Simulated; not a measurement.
**Molecular dynamics of C$_{2}$H$_{3}$ClHfO$_{2}$**

The run: molecular dynamics of C$_{2}$H$_{3}$ClHfO$_{2}$, SMILES C#[C][Hf]([OH])([OH])[Cl]. Method and program: RKS revPBE/def2-SVP.

The geometry comes from this level: PBE0-D4/def2-TZVP. Figures and captions count atoms from 1; the log counts them from 0 in places.

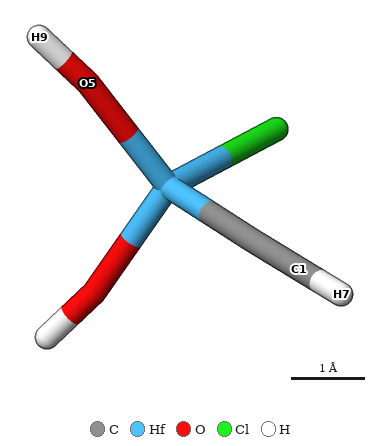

**Figure 1.** The structure as given in the input (stick view, seen at a tilt; atoms are numbered from 1 in the order of the input). Sticks mark near contacts. Bond lengths as drawn: Cl–Hf 2.36 Å, C–C 1.21 Å, C–H 1.07 Å, C–Hf 2.19 Å, Hf–O 1.90 Å and H–O 0.95 Å.

## Input
```yaml
crystal:
  periodic: [false, false, false]
  atoms:
    - {symbol: C, position_ang: [2.362324, -0.325655, -1.319442]}
    - {symbol: C, position_ang: [1.284753, -0.110501, -0.802549]}
    - {symbol: Hf, position_ang: [-0.665100, 0.310597, 0.096757]}
    - {symbol: O, position_ang: [-1.659025, -1.308957, 0.070208]}
    - {symbol: O, position_ang: [-0.346871, 0.925764, 1.866156]}
    - {symbol: Cl, position_ang: [-1.775629, 1.973293, -1.160558]}
    - {symbol: H, position_ang: [3.308769, -0.513492, -1.774937]}
    - {symbol: H, position_ang: [-2.194855, -2.079243, 0.228947]}
    - {symbol: H, position_ang: [-0.314347, 1.128185, 2.795428]}
basis:
  gaussian: {orbitals: def2-SVP}
hamiltonian: {xc: {name: revPBE}}
md: {timestep: 0.5 fs, n_steps: 50, ensemble: nvt_langevin, temperature: 1000, initial_velocities: maxwell_boltzmann, friction: 0.01, seed: 610}
```

Command:
```bash
dft run in.yaml --threads 4 --pin off --events-out ev --progress --plain --max-ram 10444MiB
```

## Output
```
Functional definition: revPBE
  name "revPBE"
  cite "Zhang & Yang, Phys. Rev. Lett. 80, 890 (1998) doi:10.1103/PhysRevLett.80.890"
  cite "Perdew, Burke & Ernzerhof, Phys. Rev. Lett. 77, 3865 (1996) doi:10.1103/PhysRevLett.77.3865"
  parameter kappa = 1.245
  parameter beta = 0.06672455060314922
  exchange = pbe_x(kappa = kappa, mu = beta*pi^2/3)
  correlation = pbe_c(beta = beta)
1285 factors; their error is unknown
mean field evaluation 1: about -20021.9842 eV, gradient 9.2e1 eV
mean field evaluation 2: about -19877.9098 eV, gradient 2.6e2 eV
mean field evaluation 4: about -20035.6451 eV, gradient 3.7e1 eV
mean field evaluation 8: about -20039.1255 eV, gradient 1.4e-1 eV
mean field evaluation 16: about -20039.0463 eV, gradient 7.0e-4 eV
mean field -20039.04625303 eV, -736.4213668456 hartree, gradient 5.6e-5 eV, S^2 0.000000; 0 other end points of the search recorded, 0 dependent functions left out
the calculation of the forces begins
reference -20039.04634876 eV, -736.4213703635 hartree; 30, 30 occupied and 91, 91 virtual orbitals, 1285 factors
md step     0: t =     0.00 fs  T =   888.9 K  F+E_penalty+E_count = -20039.04625303 eV  E_kin = 1.034080 eV  (30 SCF iters)
these checks for a lower state are left out or cut short: starts, cluster_reference, orbital_swaps, neighbouring_geometries, increment
1285 factors; their error is unknown
mean field -20039.05780592 eV, -736.4217914063 hartree, gradient 8.9e-6 eV, S^2 0.000000; 0 other end points of the search recorded, 0 dependent functions left out
the calculation of the forces begins
reference -20039.05790168 eV, -736.4217949254 hartree; 30, 30 occupied and 91, 91 virtual orbitals, 1285 factors
md step     1: t =     0.50 fs  T =   898.8 K  F+E_penalty+E_count = -20039.05780592 eV  E_kin = 1.045616 eV  (33 SCF iters)
[... from here on the SCF iterations and repeated set-up lines of each step are left out, up to the last step ...]
md step     2: t =     1.00 fs  T =   877.5 K  F+E_penalty+E_count = -20039.02530526 eV  E_kin = 1.020832 eV  (33 SCF iters)
md step     3: t =     1.50 fs  T =   830.9 K  F+E_penalty+E_count = -20038.97047984 eV  E_kin = 0.966663 eV  (33 SCF iters)
md step     4: t =     2.00 fs  T =   824.1 K  F+E_penalty+E_count = -20038.91452871 eV  E_kin = 0.958658 eV  (33 SCF iters)
md step     5: t =     2.50 fs  T =   821.4 K  F+E_penalty+E_count = -20038.87705771 eV  E_kin = 0.955581 eV  (33 SCF iters)
md step     6: t =     3.00 fs  T =   815.8 K  F+E_penalty+E_count = -20038.86253403 eV  E_kin = 0.949019 eV  (33 SCF iters)
md step     7: t =     3.50 fs  T =   885.6 K  F+E_penalty+E_count = -20038.87167277 eV  E_kin = 1.030260 eV  (33 SCF iters)
md step     8: t =     4.00 fs  T =   912.3 K  F+E_penalty+E_count = -20038.89897499 eV  E_kin = 1.061298 eV  (33 SCF iters)
md step     9: t =     4.50 fs  T =   925.3 K  F+E_penalty+E_count = -20038.92413017 eV  E_kin = 1.076462 eV  (33 SCF iters)
md step    10: t =     5.00 fs  T =   956.0 K  F+E_penalty+E_count = -20038.93301246 eV  E_kin = 1.112111 eV  (33 SCF iters)
md step    11: t =     5.50 fs  T =   890.4 K  F+E_penalty+E_count = -20038.91402670 eV  E_kin = 1.035885 eV  (33 SCF iters)
md step    12: t =     6.00 fs  T =   914.7 K  F+E_penalty+E_count = -20038.85695902 eV  E_kin = 1.064121 eV  (33 SCF iters)
md step    13: t =     6.50 fs  T =   793.4 K  F+E_penalty+E_count = -20038.76708266 eV  E_kin = 0.922978 eV  (33 SCF iters)
md step    14: t =     7.00 fs  T =   700.0 K  F+E_penalty+E_count = -20038.67241337 eV  E_kin = 0.814367 eV  (33 SCF iters)
md step    15: t =     7.50 fs  T =   608.3 K  F+E_penalty+E_count = -20038.60061460 eV  E_kin = 0.707715 eV  (33 SCF iters)
md step    16: t =     8.00 fs  T =   589.2 K  F+E_penalty+E_count = -20038.55942057 eV  E_kin = 0.685449 eV  (33 SCF iters)
md step    17: t =     8.50 fs  T =   572.1 K  F+E_penalty+E_count = -20038.54060647 eV  E_kin = 0.665601 eV  (33 SCF iters)
md step    18: t =     9.00 fs  T =   552.3 K  F+E_penalty+E_count = -20038.53479475 eV  E_kin = 0.642560 eV  (32 SCF iters)
md step    19: t =     9.50 fs  T =   590.6 K  F+E_penalty+E_count = -20038.52259900 eV  E_kin = 0.687118 eV  (33 SCF iters)
md step    20: t =    10.00 fs  T =   543.5 K  F+E_penalty+E_count = -20038.49321554 eV  E_kin = 0.632273 eV  (33 SCF iters)
md step    21: t =    10.50 fs  T =   485.1 K  F+E_penalty+E_count = -20038.45025123 eV  E_kin = 0.564325 eV  (33 SCF iters)
md step    22: t =    11.00 fs  T =   482.6 K  F+E_penalty+E_count = -20038.40362203 eV  E_kin = 0.561425 eV  (33 SCF iters)
md step    23: t =    11.50 fs  T =   471.7 K  F+E_penalty+E_count = -20038.36462325 eV  E_kin = 0.548716 eV  (33 SCF iters)
md step    24: t =    12.00 fs  T =   467.6 K  F+E_penalty+E_count = -20038.33584449 eV  E_kin = 0.543996 eV  (33 SCF iters)
md step    25: t =    12.50 fs  T =   402.2 K  F+E_penalty+E_count = -20038.31518962 eV  E_kin = 0.467907 eV  (33 SCF iters)
md step    26: t =    13.00 fs  T =   394.4 K  F+E_penalty+E_count = -20038.31009176 eV  E_kin = 0.458781 eV  (33 SCF iters)
md step    27: t =    13.50 fs  T =   405.8 K  F+E_penalty+E_count = -20038.31664068 eV  E_kin = 0.472096 eV  (33 SCF iters)
md step    28: t =    14.00 fs  T =   412.4 K  F+E_penalty+E_count = -20038.32114436 eV  E_kin = 0.479712 eV  (33 SCF iters)
md step    29: t =    14.50 fs  T =   394.8 K  F+E_penalty+E_count = -20038.31302990 eV  E_kin = 0.459269 eV  (33 SCF iters)
md step    30: t =    15.00 fs  T =   407.2 K  F+E_penalty+E_count = -20038.29019206 eV  E_kin = 0.473681 eV  (33 SCF iters)
md step    31: t =    15.50 fs  T =   352.5 K  F+E_penalty+E_count = -20038.26188983 eV  E_kin = 0.410046 eV  (33 SCF iters)
md step    32: t =    16.00 fs  T =   345.2 K  F+E_penalty+E_count = -20038.24294696 eV  E_kin = 0.401639 eV  (33 SCF iters)
md step    33: t =    16.50 fs  T =   368.4 K  F+E_penalty+E_count = -20038.23195413 eV  E_kin = 0.428606 eV  (33 SCF iters)
md step    34: t =    17.00 fs  T =   348.3 K  F+E_penalty+E_count = -20038.22576368 eV  E_kin = 0.405239 eV  (33 SCF iters)
md step    35: t =    17.50 fs  T =   331.5 K  F+E_penalty+E_count = -20038.22599686 eV  E_kin = 0.385608 eV  (33 SCF iters)
md step    36: t =    18.00 fs  T =   332.5 K  F+E_penalty+E_count = -20038.23096076 eV  E_kin = 0.386801 eV  (33 SCF iters)
md step    37: t =    18.50 fs  T =   323.0 K  F+E_penalty+E_count = -20038.24574669 eV  E_kin = 0.375719 eV  (33 SCF iters)
md step    38: t =    19.00 fs  T =   344.5 K  F+E_penalty+E_count = -20038.27266031 eV  E_kin = 0.400749 eV  (54 SCF iters)
md step    39: t =    19.50 fs  T =   338.3 K  F+E_penalty+E_count = -20038.30776918 eV  E_kin = 0.393559 eV  (33 SCF iters)
md step    40: t =    20.00 fs  T =   329.8 K  F+E_penalty+E_count = -20038.34625884 eV  E_kin = 0.383625 eV  (34 SCF iters)
md step    41: t =    20.50 fs  T =   365.9 K  F+E_penalty+E_count = -20038.38520194 eV  E_kin = 0.425617 eV  (33 SCF iters)
md step    42: t =    21.00 fs  T =   367.4 K  F+E_penalty+E_count = -20038.42350817 eV  E_kin = 0.427367 eV  (33 SCF iters)
md step    43: t =    21.50 fs  T =   398.2 K  F+E_penalty+E_count = -20038.46022493 eV  E_kin = 0.463197 eV  (33 SCF iters)
md step    44: t =    22.00 fs  T =   400.5 K  F+E_penalty+E_count = -20038.48906763 eV  E_kin = 0.465938 eV  (34 SCF iters)
md step    45: t =    22.50 fs  T =   414.3 K  F+E_penalty+E_count = -20038.51003155 eV  E_kin = 0.481932 eV  (33 SCF iters)
md step    46: t =    23.00 fs  T =   404.5 K  F+E_penalty+E_count = -20038.52868025 eV  E_kin = 0.470564 eV  (33 SCF iters)
md step    47: t =    23.50 fs  T =   413.4 K  F+E_penalty+E_count = -20038.54008085 eV  E_kin = 0.480961 eV  (33 SCF iters)
md step    48: t =    24.00 fs  T =   400.8 K  F+E_penalty+E_count = -20038.54430271 eV  E_kin = 0.466281 eV  (33 SCF iters)
md step    49: t =    24.50 fs  T =   417.6 K  F+E_penalty+E_count = -20038.55131825 eV  E_kin = 0.485792 eV  (33 SCF iters)
these checks for a lower state are left out or cut short: starts, cluster_reference, orbital_swaps, neighbouring_geometries, increment
1285 factors; their error is unknown
mean field evaluation 416: about -20038.5747 eV, gradient 3.0e-1 eV
mean field -20038.57479228 eV, -736.4040409823 hartree, gradient 1.2e-5 eV, S^2 0.000000; 0 other end points of the search recorded, 0 dependent functions left out
the calculation of the forces begins
reference -20038.57488924 eV, -736.4040445457 hartree; 30, 30 occupied and 91, 91 virtual orbitals, 1285 factors
1285 factors; their error is unknown
mean field -20038.57479228 eV, -736.4040409823 hartree, gradient 1.2e-5 eV, S^2 0.000000; 1 other end points of the search recorded, 0 dependent functions left out
the calculation of the forces begins
reference -20038.57488924 eV, -736.4040445457 hartree; 30, 30 occupied and 91, 91 virtual orbitals, 1285 factors
md step    50: t =    25.00 fs  T =   444.1 K  F+E_penalty+E_count = -20038.57479228 eV  E_kin = 0.516619 eV  (32 SCF iters)
```

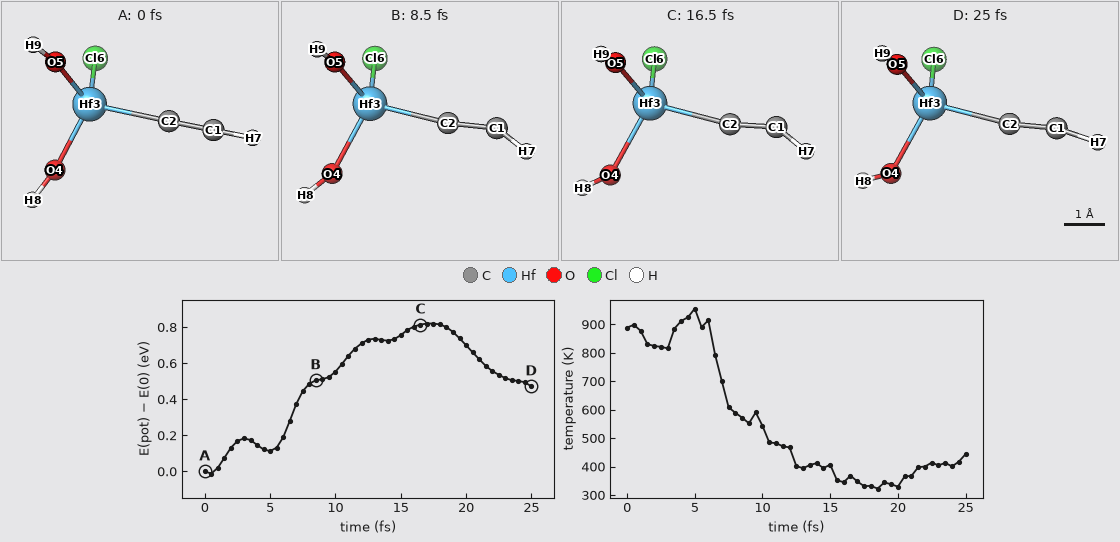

**Figure 2.** Frames of the molecular dynamics (ball-and-stick, seen at a tilt) above the curves, on which the letters mark them. The trajectory kept here has 51 frames over 25 fs. The temperature starts at 889 K, ranges from 323 to 956 K and averages 379 K over the second half. The potential energy ends 0.471 eV above its first value. After an unweighted best fit of the last frame on the first, the root-mean-square displacement is 0.28 Å, and H8 has moved furthest (0.56 Å).

```
Total energy: -20038.57488924 eV, -736.4040445457 hartree
Atom 0 at     2.482006    -0.334950    -1.314913 Å, force    -0.316013    -0.823340    -0.193018 eV/Å
Atom 1 at     1.337017    -0.218680    -0.786409 Å, force     0.944141     0.312448    -0.625730 eV/Å
Atom 2 at    -0.674347     0.341958     0.074804 Å, force     0.460765    -2.033677     1.632469 eV/Å
Atom 3 at    -1.778463    -1.391295     0.123337 Å, force     3.007092     2.094304    -0.105925 eV/Å
Atom 4 at    -0.174273     0.852262     1.935891 Å, force    -1.223214    -0.318826    -3.833345 eV/Å
Atom 5 at    -1.862552     1.932235    -1.221798 Å, force    -0.015057     0.189179    -0.011898 eV/Å
Atom 6 at     3.437066    -0.678324    -1.851886 Å, force    -1.524462     0.789774     0.979651 eV/Å
Atom 7 at    -2.712514    -1.479951     0.143414 Å, force    -1.938321    -0.294337     0.022954 eV/Å
Atom 8 at     0.100424     0.894550     2.821780 Å, force     0.605069     0.084475     2.134842 eV/Å
Dipole moment:    -0.063221    -0.038576     0.364025 e Å
```

## Trajectory as extended XYZ (Å, eV, eV/Å), 11 of the 51 frames kept, from step=0 to step=50
```
9
Properties=species:S:1:pos:R:3:forces:R:3 step=0 time_fs=0.0 energy=-20039.04625 temperature=888.9
C     2.3623   -0.3257   -1.3194    1.7414  -0.3496  -0.8332
C     1.2848   -0.1105   -0.8025   -2.0790   0.4005   1.0150
Hf   -0.6651    0.3106    0.0968    0.2089   0.1614  -0.3549
O    -1.6590   -1.3090    0.0702    0.0612  -0.0221  -0.1195
O    -0.3469    0.9258    1.8662    0.1073   0.0547  -0.0507
Cl   -1.7756    1.9733   -1.1606   -0.2153   0.3273  -0.2504
H     3.3088   -0.5135   -1.7749    0.5816  -0.1141  -0.2817
H    -2.1949   -2.0792    0.2289   -0.4361  -0.6274   0.1212
H    -0.3143    1.1282    2.7954    0.0299   0.1691   0.7543
9
Properties=species:S:1:pos:R:3:forces:R:3 step=5 time_fs=2.5 energy=-20038.87706 temperature=821.4
C     2.3763   -0.3061   -1.3147    4.3175  -1.5474  -2.0890
C     1.2899   -0.1312   -0.8005   -2.3358   0.5852   1.0935
Hf   -0.6658    0.3150    0.0939   -0.0775  -0.5291   0.3434
O    -1.6707   -1.3380    0.0797   -1.1957  -1.2887   0.2317
O    -0.3308    0.9169    1.8904    0.2021   0.3502   1.6338
Cl   -1.7865    1.9722   -1.1672   -0.1604   0.2812  -0.2003
H     3.3660   -0.6713   -1.7966   -1.9033   0.9461   0.9388
H    -2.3328   -2.0891    0.2225    1.3468   1.5186  -0.2670
H    -0.2331    1.0966    2.8721   -0.1936  -0.3162  -1.6850
9
Properties=species:S:1:pos:R:3:forces:R:3 step=10 time_fs=5.0 energy=-20038.93301 temperature=956.0
C     2.4103   -0.2923   -1.3243    0.4708  -1.3082  -0.2319
C     1.2896   -0.1512   -0.7882    0.4969   0.3082  -0.3150
Hf   -0.6679    0.3188    0.0895   -0.3609  -1.1027   1.1795
O    -1.6903   -1.3714    0.0934    0.6589   1.0697  -0.0985
O    -0.3139    0.9096    1.9207   -0.0327  -0.0689  -0.2722
Cl   -1.7985    1.9686   -1.1749   -0.1027   0.2325  -0.1526
H     3.3224   -0.7908   -1.7673   -0.9742   1.0065   0.4803
H    -2.4022   -2.0138    0.2048   -0.0204  -0.0278   0.0289
H    -0.1610    1.0575    2.8753   -0.1358  -0.1093  -0.6186
9
Properties=species:S:1:pos:R:3:forces:R:3 step=15 time_fs=7.5 energy=-20038.60061 temperature=608.3
C     2.4421   -0.2890   -1.3352   -5.1875   0.5819   2.5360
C     1.2866   -0.1685   -0.7740    3.0902   0.1618  -1.6449
Hf   -0.6703    0.3226    0.0851   -0.5845  -1.5238   1.8078
O    -1.7117   -1.4006    0.1050    2.0007   2.2855  -0.2175
O    -0.2963    0.9013    1.9453   -0.6797  -0.5015  -3.4249
Cl   -1.8078    1.9635   -1.1818   -0.0695   0.2179  -0.1263
H     3.2267   -0.8560   -1.7043    2.0700  -0.7389  -0.9907
H    -2.4917   -1.9295    0.1806   -1.0048  -0.6746   0.1164
H    -0.1061    0.9970    2.8523    0.3652   0.1917   1.9443
9
Properties=species:S:1:pos:R:3:forces:R:3 step=20 time_fs=10.0 energy=-20038.49322 temperature=543.5
C     2.4559   -0.2828   -1.3376   -3.7110  -0.7427   1.9202
C     1.2957   -0.1860   -0.7658    3.1103   0.3025  -1.7499
Hf   -0.6722    0.3258    0.0805   -0.5654  -1.8481   2.1667
O    -1.7330   -1.4193    0.1134    0.2609   1.3594  -0.0698
O    -0.2764    0.8959    1.9581   -0.1675  -0.2798  -0.9216
Cl   -1.8162    1.9573   -1.1864   -0.0682   0.2432  -0.1303
H     3.2446   -0.9493   -1.6849    0.4297   0.4777  -0.2435
H    -2.6080   -1.8827    0.1730    0.9709   0.5722  -0.0564
H    -0.0494    0.9455    2.9153   -0.2595  -0.0844  -0.9154
9
Properties=species:S:1:pos:R:3:forces:R:3 step=25 time_fs=12.5 energy=-20038.31519 temperature=402.2
C     2.4486   -0.2752   -1.3295    0.3707  -2.4856   0.1042
C     1.3216   -0.2043   -0.7659    0.3159   0.7153  -0.4689
Hf   -0.6737    0.3282    0.0777   -0.2860  -2.1239   2.3228
O    -1.7518   -1.4335    0.1206   -0.0710   1.4801  -0.0724
O    -0.2558    0.8897    1.9697   -0.0411  -0.3495  -0.5043
Cl   -1.8235    1.9523   -1.1930   -0.0485   0.2310  -0.1051
H     3.2869   -1.0086   -1.6744   -1.2014   1.9128   0.4068
H    -2.6804   -1.8154    0.1615    1.4559   0.6763  -0.0653
H     0.0141    0.8907    2.9352   -0.4943  -0.0565  -1.6177
9
Properties=species:S:1:pos:R:3:forces:R:3 step=30 time_fs=15.0 energy=-20038.29019 temperature=407.2
C     2.4438   -0.2739   -1.3265    2.1550  -2.1646  -0.8143
C     1.3487   -0.2201   -0.7700   -2.6001   1.0863   0.9147
Hf   -0.6749    0.3308    0.0763    0.0160  -2.3489   2.3982
O    -1.7717   -1.4431    0.1231    2.2282   2.5393  -0.1425
O    -0.2320    0.8803    1.9806   -1.0546  -0.3801  -3.8331
Cl   -1.8304    1.9478   -1.2016   -0.0105   0.1889  -0.0575
H     3.2611   -0.9725   -1.6601   -0.4107   1.3356   0.0556
H    -2.6826   -1.7337    0.1428   -0.7361  -0.1861   0.0065
H     0.0483    0.8646    2.8770    0.4128  -0.0704   1.4725
9
Properties=species:S:1:pos:R:3:forces:R:3 step=35 time_fs=17.5 energy=-20038.22600 temperature=331.5
C     2.4537   -0.2863   -1.3279   -0.6757   0.1371   0.3606
C     1.3629   -0.2294   -0.7738   -2.9722   1.1637   1.1001
Hf   -0.6755    0.3341    0.0761    0.2516  -2.4246   2.3141
O    -1.7824   -1.4418    0.1253    1.8784   2.4116  -0.1126
O    -0.2118    0.8723    1.9783   -1.1186  -0.3452  -3.7789
Cl   -1.8371    1.9412   -1.2101   -0.0073   0.1867  -0.0391
H     3.2144   -0.8789   -1.6721    2.6132  -0.9862  -1.2470
H    -2.7238   -1.6498    0.1280   -0.3967  -0.0615  -0.0157
H     0.0883    0.8491    2.8690    0.4273  -0.0815   1.4186
9
Properties=species:S:1:pos:R:3:forces:R:3 step=40 time_fs=20.0 energy=-20038.34626 temperature=329.8
C     2.4655   -0.3035   -1.3228   -0.7563  -0.3514   0.3814
C     1.3619   -0.2301   -0.7744   -1.9351   0.9537   0.6301
Hf   -0.6760    0.3373    0.0755    0.3840  -2.3842   2.1614
O    -1.7830   -1.4316    0.1253   -0.2961   1.9178  -0.0912
O    -0.1999    0.8663    1.9662    0.0768  -0.3020  -0.1724
Cl   -1.8443    1.9350   -1.2162   -0.0308   0.2190  -0.0529
H     3.2734   -0.8230   -1.7393    1.6369  -0.2834  -0.7986
H    -2.7828   -1.5878    0.1303    1.6876   0.2881  -0.0278
H     0.1403    0.8668    2.9224   -0.7670  -0.0574  -2.0300
9
Properties=species:S:1:pos:R:3:forces:R:3 step=45 time_fs=22.5 energy=-20038.51003 temperature=414.3
C     2.4702   -0.3190   -1.3168    1.1579  -1.5305  -0.7910
C     1.3479   -0.2257   -0.7783   -0.6401   0.6398   0.0548
Hf   -0.6755    0.3398    0.0749    0.4007  -2.2599   1.9550
O    -1.7832   -1.4155    0.1241    0.7853   2.0224  -0.0784
O    -0.1871    0.8601    1.9519   -0.1850  -0.2244  -0.7431
Cl   -1.8528    1.9325   -1.2195   -0.0310   0.2172  -0.0436
H     3.3945   -0.7855   -1.8265   -1.4880   1.1871   0.9173
H    -2.7593   -1.5316    0.1379    0.4811   0.0273  -0.0255
H     0.1376    0.8890    2.8907   -0.4809  -0.0790  -1.2455
9
Properties=species:S:1:pos:R:3:forces:R:3 step=50 time_fs=25.0 energy=-20038.57479 temperature=444.1
C     2.4820   -0.3350   -1.3149   -0.3160  -0.8233  -0.1930
C     1.3370   -0.2187   -0.7864    0.9441   0.3124  -0.6257
Hf   -0.6743    0.3420    0.0748    0.4608  -2.0337   1.6325
O    -1.7785   -1.3913    0.1233    3.0071   2.0943  -0.1059
O    -0.1743    0.8523    1.9359   -1.2232  -0.3188  -3.8333
Cl   -1.8626    1.9322   -1.2218   -0.0151   0.1892  -0.0119
H     3.4371   -0.6783   -1.8519   -1.5245   0.7898   0.9797
H    -2.7125   -1.4800    0.1434   -1.9383  -0.2943   0.0230
H     0.1004    0.8945    2.8218    0.6051   0.0845   2.1348
```

## Key numbers

| quantity | value |
| --- | --- |
| outcome | finished |
| mean temperature over the second half | 379 K |
| trajectory | 50 steps, 25 fs |
| ensemble | nvt_langevin |
| temperature in the input | 1000 K |
| time step | 0.5 fs |
| potential energy (last step) | −20038.5749 eV |
| SCF solution under orbital rotations (last step) | stable |
| largest force (length of the vector) (last step) | 4.036 eV/Å |
| dipole moment (last step) | 1.78 D |
| hardware | 4 threads of Arm Neoverse V1, 23 GiB of memory available, shared host |
| wall time | 74 s (CPU time 4.6 min) |
| peak memory | 0.17 GiB |

## Remarks

So short a trajectory is not equilibrated. The logged temperature at the start can lie below the typed one, since it is counted over all degrees of freedom. The temperature stays far from the 1000 K of the thermostat over the second half: the run isn't equilibrated.
